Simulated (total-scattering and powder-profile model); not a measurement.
# How small crystallites broaden the lines of KFe₂Se₃

KFe₂Se₃, orthorhombic, space group Cmcm (No. 63), a = 9.110 Å, b = 11.433 Å and c = 5.359 Å (computed by DFT). The lines were simulated for Cu Kα₁ and Kα₂ radiation with everything equal but the crystallites: large ones, ones of 50 nm and 5 nm, and ones with a microstrain of 0.1 %. The left panel shows the shape that the simulation gives one line, without its neighbours; the right one shows the widths of all lines. All widths are those of the Kα₁ line alone; the Kα₂ line beside it widens the peak that is measured.

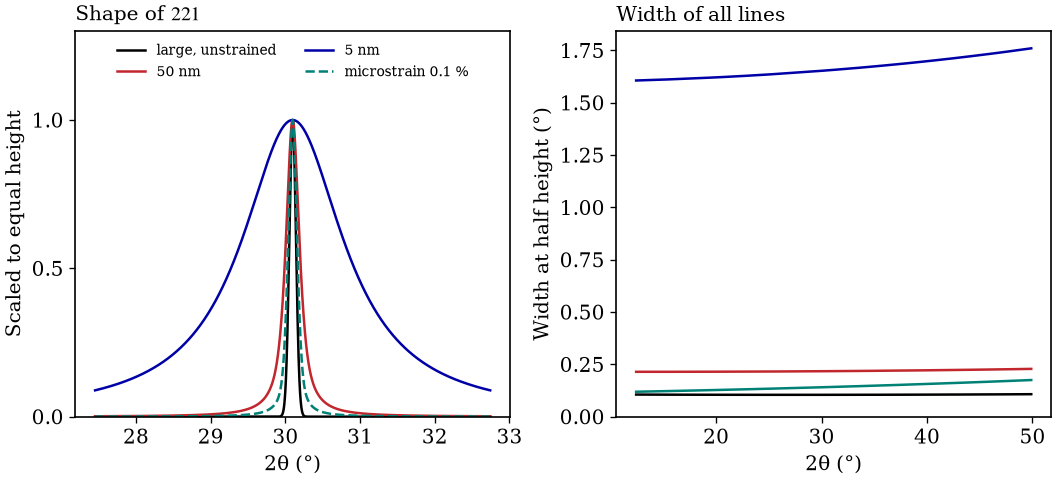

(221) at 30.1° is 0.104° wide for large, unstrained crystallites, which is the instrument's share, and 1.653° for crystallites of 5 nm. Scherrer's formula D = 0.9λ/(β cos θ), with the difference of 1.549° as β, gives 5.3 nm, close to the 5 nm put in. Microstrain, a spread of the lattice constants, broadens lines by 4ε tan θ and so acts most at high angles (0.119° to 0.175° wide over this range at 0.1 %), while the size broadens them by 1/cos θ, nearly evenly at low angles. That difference tells the two apart. The structure is taken as given: this run doesn't tell whether it is the form that the compound takes at room conditions.
